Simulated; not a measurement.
# How RbBr expands on heating

RbBr, cubic, space group Fm3̄m (No. 225), a = 7.017 Å. Computed with PBE phonons in the quasi-harmonic approximation.

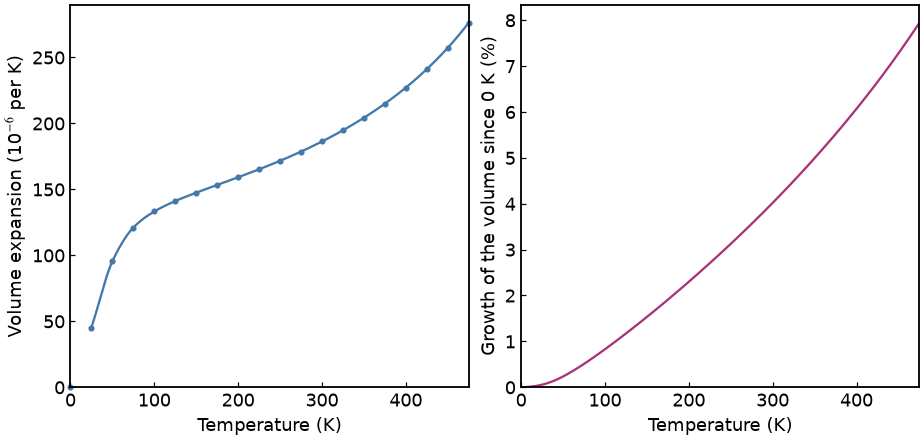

At 300 K the volume grows by 186.3 × 10⁻⁶ per kelvin, which is 62.1 × 10⁻⁶ for a length. From 0 to 475 K the volume grows by 7.94 % in all. These are quasi-harmonic values: phonons at several volumes, no other anharmonic effects.

Measured cost of this study's runs, whether or not they are used above (unnamed code, PBE, RbBr, 2 atoms, k-mesh 8×8×8), all on 4 threads of Arm Neoverse V1, shared host:

| run | cutoff | q-mesh | wall time |
| --- | --- | --- | --- |
| cell relaxation | 420 eV | – | 4.5 s |
| DFPT phonons and thermal expansion | 487.2 eV | 4×4×4 | 25 min |
